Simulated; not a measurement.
Atomic calculation, with input and output: Bh

System: the neutral bohrium atom in the configuration [Rn] 5f14 6d5 7s2 (high spin).
Method: scalar-relativistic Kohn-Sham, OLYP, spin-polarised, spherical densities, finite nucleus (the in-house radial solver).

**Input**
```
Z 107
configuration [Rn] 5f14 6d5 7s2
relativity scalar-relativistic
functional optx,lyp
spin polarised
nucleus finite rms 5.9733 fm
c 137.035999084
```

Energies in input and log are in hartree, lengths in bohr (the nuclear radius in fm).

Hardware: 1 CPU thread, shared host.

**Output**
```
1s      1   1.0000       -6241.59268913
2s      1   1.0000       -1243.06337894
2p      1   3.0000        -963.63295624
3s      1   1.0000        -328.71093732
3p      1   3.0000        -253.58416003
3d      1   5.0000        -203.39890541
4s      1   1.0000         -91.21447310
4p      1   3.0000         -66.83996759
4d      1   5.0000         -47.71519893
4f      1   7.0000         -29.26995427
5s      1   1.0000         -22.35888660
5p      1   3.0000         -14.35810089
5d      1   5.0000          -7.56111202
5f      1   7.0000          -1.33515844
6s      1   1.0000          -3.59247985
6p      1   3.0000          -1.62950659
6d      1   5.0000          -0.19126849
7s      1   1.0000          -0.28582522
1s      2   1.0000       -6241.59283475
2s      2   1.0000       -1243.05915565
2p      2   3.0000        -963.62913294
3s      2   1.0000        -328.70936929
3p      2   3.0000        -253.58255869
3d      2   5.0000        -203.39596602
4s      2   1.0000         -91.21117423
4p      2   3.0000         -66.83686448
4d      2   5.0000         -47.71147316
4f      2   7.0000         -29.26644406
5s      2   1.0000         -22.35095152
5p      2   3.0000         -14.35178503
5d      2   5.0000          -7.55566487
5f      2   7.0000          -1.31870830
6s      2   1.0000          -3.55827886
6p      2   3.0000          -1.55207705
6d      2   0.0000          -0.08274690
7s      2   1.0000          -0.19904718
Etot -41492.2815649685
Ekin 52913.73293319406
Encl -108786.32537585826
Eh 15018.451942770509
Exc -638.1410650748091
err 1.9269922063648724e-08
it 15
```

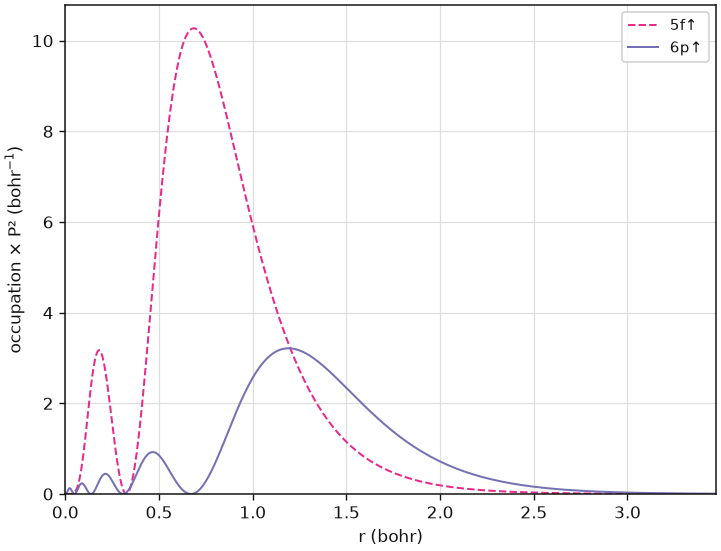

Figure 1. The radial probability densities P² of 6p up and 5f up, each times its occupation. 5f up: outer maximum at 0.685 bohr, ⟨r⟩ = 0.832 bohr, 1 node, eigenvalue −36.3 eV; 6p up: outer maximum at 1.19 bohr, ⟨r⟩ = 1.34 bohr, 4 nodes, eigenvalue −44.3 eV. The innermost lobes are too small to be seen at this scale.

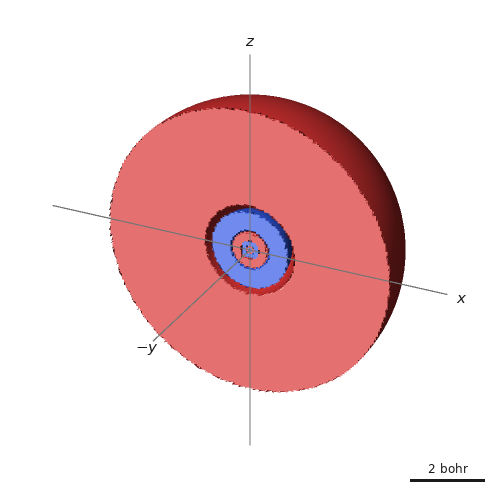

Figure 2. One occupied orbital of down spin is shown. The surface of constant |ψ| that holds about 85 % of the electron is drawn, red where ψ is positive and blue where it is negative, with the half in front of the xz plane cut away and the cut face painted. The radial function comes from the spherical calculation and is multiplied by a real spherical harmonic; the overall sign is chosen so that the largest lobe of P(r) is positive; at the scalar-relativistic level it is the large component. It is 7s of down spin. It has no angular node and 6 radial nodes, at r = 0.0113, 0.0488, 0.126, 0.273, 0.561 and 1.25 bohr; only the outer 2 can be made out at this scale. The outermost maximum of P² lies at 2.52 bohr, ⟨r⟩ = 3.10 bohr, 90 % of the charge lies within 4.67 bohr, and the eigenvalue is −5.42 eV, with 1 electron in the shell for this spin.

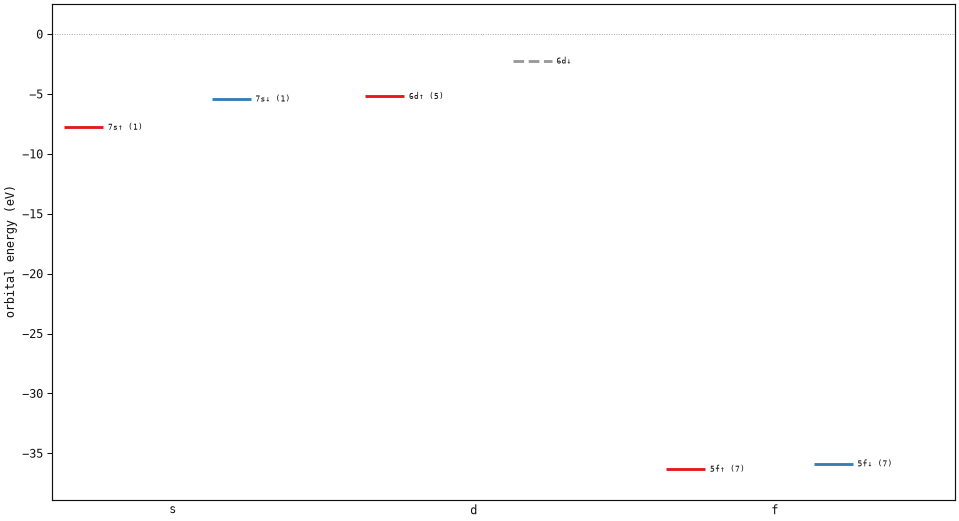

Figure 3. The outer levels are drawn by angular momentum (occupations in brackets, up spins at the left of each column and down spins at the right, empty levels dashed). The highest occupied level is 6d up at −5.20 eV. The highest 3 occupied levels, from the top down, are 6d up (−5.20 eV), 7s down (−5.42 eV), 7s up (−7.78 eV). The lowest empty level drawn is 6d down at −2.25 eV. The largest exchange splitting (down less up) among the shells drawn in both spins is that of 6d, 2.95 eV.

**Results in brief**

| quantity | value |
| --- | --- |
| outcome | converged |
| total energy | −41492.2816 hartree |
| kinetic energy | 52913.7329 hartree |
| electron–nucleus energy | −108786.3254 hartree |
| Hartree energy | 15018.4519 hartree |
| exchange–correlation energy | −638.141065 hartree |
| radius at density 0.001 e/bohr³ | 4.68 bohr |
| SCF iterations | 15 |

The run behind this took 0.36 s on one thread (processor not recorded).
